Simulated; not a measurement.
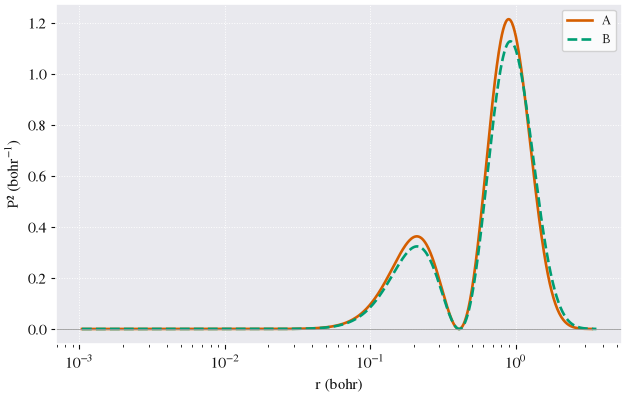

Two charge states of cadmium were computed: Cd⁶⁺ in [Ar] 3d10 4s2 4p5 4d7 (4p1/2: 2, 4p3/2: 3, 4d3/2: 4, 4d5/2: 3); Cd⁸⁺ in [Ar] 3d10 4s2 4p5 4d5 (4p1/2: 2, 4p3/2: 3, 4d3/2: 4, 4d5/2: 1). Level of theory: Dirac Kohn-Sham, relativistic LDA (MacDonald-Vosko exchange, VWN5 correlation), spin-unpolarised, spherical densities, finite nucleus. Computed with the in-house radial solver.

The plot shows P² of the 4d3/2 orbital in both runs (large components where relativistic).

Question: Assign A and B.

Answer: A is Cd⁸⁺ in [Ar] 3d10 4s2 4p5 4d5 (4p1/2: 2, 4p3/2: 3, 4d3/2: 4, 4d5/2: 1) (⟨r⟩ = 1.01 bohr, eigenvalue −141.3 eV); B is Cd⁶⁺ in [Ar] 3d10 4s2 4p5 4d7 (4p1/2: 2, 4p3/2: 3, 4d3/2: 4, 4d5/2: 3) (⟨r⟩ = 1.07 bohr, eigenvalue −100.9 eV). Fewer electrons screen less, so the orbital shrinks.

Time and hardware: two timed runs behind this needed 0.1 s of wall time each, on one thread (processor not recorded).
